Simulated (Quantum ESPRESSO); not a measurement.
# Y: near-edge structure at the L₃ edge

Y, hexagonal, space group P6₃/mmc (No. 194); a = 3.647 Å and c = 5.731 Å. The absorbing Y atom has 12 Y at 3.56 to 3.65 Å as nearest neighbours. The Y L₃ edge was computed with LDA in Quantum ESPRESSO's XSpectra, from dipole transitions into the empty bands. One of the 6 atoms of the repeated cell carries a core hole, and the excited electron sits in the lowest empty state. The lines are broadened by a Lorentzian of 0.75 eV half width that widens to 1.75 eV at 25 eV.

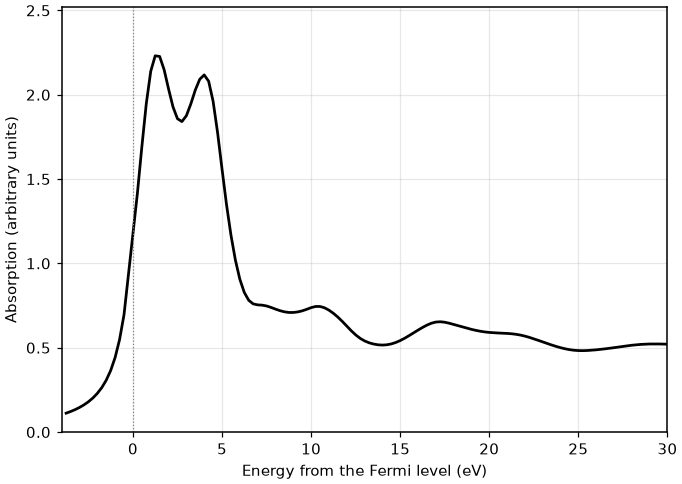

An L₃ edge shows transitions from the 2p level into empty d and, weakly, s states on the absorbing atom. The strongest maximum lies 1.4 eV above the Fermi level; further maxima stand at 4.0 eV, 10.4 eV and 17.2 eV (95 %, 33 % and 29 % of its height). The L₂ edge, which follows at higher energy, isn't included. With holes 6.3 Å apart the shape may not be converged with the size of the cell.

Run times and hardware (LDA, Y, cutoff 41 Ry), all on 4 MPI ranks of Arm Neoverse V2, shared host:

| program | run | atoms | k-mesh | core hole | wall time |
| --- | --- | --- | --- | --- | --- |
| Quantum ESPRESSO's pw.x | SCF | 2 | 8×8×5 | – | 6.2 s |
| Quantum ESPRESSO's pw.x | SCF | 6 | 5×5×5 | XCH | 44 s |
| Quantum ESPRESSO's xspectra.x | absorption spectrum | 6 | 5×5×5 | XCH | 5.6 min |

Each time is that of one step. Some steps read the files of earlier runs, which need not all be listed here.

[This study's Quantum ESPRESSO runs used version 7.5.]
